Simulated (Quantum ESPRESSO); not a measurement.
# Infrared lines of Se

Selenium (Se), trigonal, space group P3₁21 (No. 152), with a = 3.947 Å and c = 5.117 Å. Zone-centre modes computed with LDA in Quantum ESPRESSO (a plane-wave cutoff of 544 eV and 6 × 6 × 4 k-points), at the computed lattice constants. Each line is drawn with a width of 4 cm⁻¹, chosen for the plot; the lines are those of transverse modes, and the longitudinal ones of polar modes lie higher.

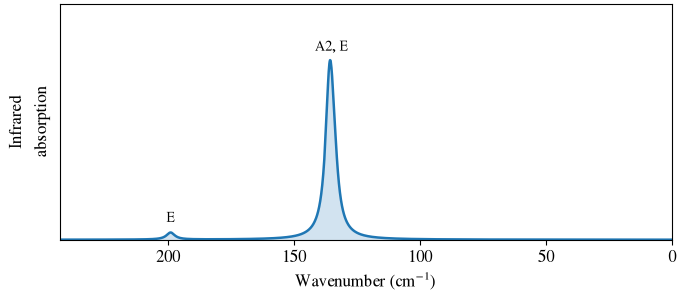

Of the 9 modes at the zone centre three are acoustic. The other 6 lie at four frequencies. In the infrared spectrum the E mode at 135.7 cm⁻¹ stands out.

| frequency (cm⁻¹) | modes | symmetry | infrared (strongest = 100) |
| --- | --- | --- | --- |
| 134.1 | 1 | A2 | 29 |
| 135.7 | 2 | E | 100 |
| 177.3 | 1 | A1 | 0 |
| 198.8 | 2 | E | 4.6 |

Measured cost of this study's runs, whether or not they are used above (LDA, Se, 3 atoms, k-mesh 6×6×4, cutoff 40 Ry), on shared hosts:

| program | run | hardware | wall time |
| --- | --- | --- | --- |
| Quantum ESPRESSO's pw.x | SCF | 8 MPI ranks of Arm Neoverse V2 | 2.5 s |
| Quantum ESPRESSO's ph.x | phonons by linear response | 8 MPI ranks of Arm Neoverse V2 | 71 s |
| Quantum ESPRESSO's dynmat.x | zone-centre modes, IR and Raman | 1 thread of Arm Neoverse V2 | 0.51 s |

Each time is that of one step. Some steps read the files of earlier runs, which need not all be listed here.

[This study's Quantum ESPRESSO runs used version 7.5.]
